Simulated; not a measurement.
# TiGe₂: projected density of states

TiGe₂ in the orthorhombic space group Fddd; a = 5.030 Å, b = 8.594 Å and c = 8.864 Å. Computed with r²SCAN (a plane-wave cutoff of 500 eV and 10 × 10 × 10 k-points); the density of states was taken on 12 × 12 × 12 k-points. Zero is the Fermi level.

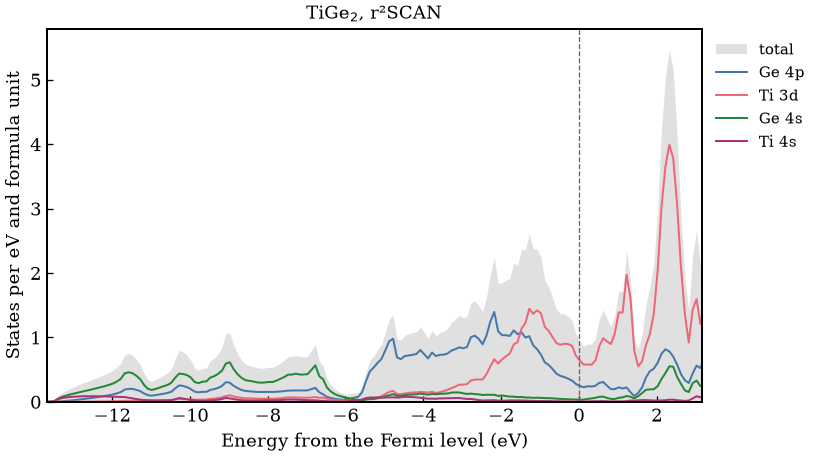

At the Fermi level lie 0.97 states per eV and formula unit, mainly Ti 3d (67 %) with Ge 4p (26 %). The Fermi level lies at a dip of the curve, which within 1.5 eV rises to 2.6 below and 2.3 above. The tallest filled peak in the plot stands near −1.3 eV and is a mix of Ti 3d (55 %) and Ge 4p (40 %).

The run (SCF, states at listed k-points, bands and DOS, r2SCAN, TiGe2, 6 atoms, k-mesh 10×10×10, cutoff 500 eV, dense mesh 12×12×12) took 63 s on 4 threads of Arm Neoverse V1, shared host.
